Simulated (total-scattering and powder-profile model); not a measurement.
# Distances between atoms in CoPS₃: the function G(r)

CoPS₃, monoclinic, space group C2/m (No. 12), with a = 5.770 Å, b = 9.993 Å, c = 6.860 Å and β = 106.3° (computed by DFT). The reduced pair distribution function G(r) below was computed from this structure for neutrons, with data up to Q = 30 Å⁻¹.

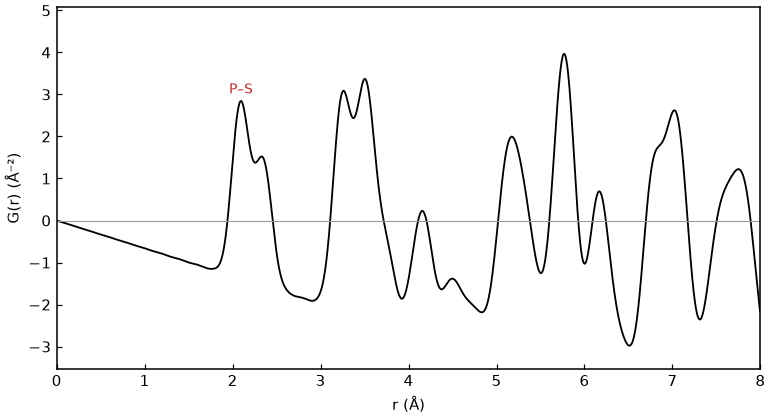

P–S pairs make the first peak, at 2.09 Å. In the structure P has three S neighbours at 2.08 Å. P–P pairs at 2.16 Å and Co–S pairs at 2.35 Å lie under the same peak or beside it. Next come S–S pairs at 3.23 to 3.33 Å, P–S pairs at 3.24 Å and Co–Co pairs at 3.33 Å. Below the first distance there are no pairs, so G(r) falls along −4πρ₀r, here with ρ₀ = 0.053 atoms/Å³; the ripples on that line and between the peaks come from the cut at Q = 30 Å⁻¹.
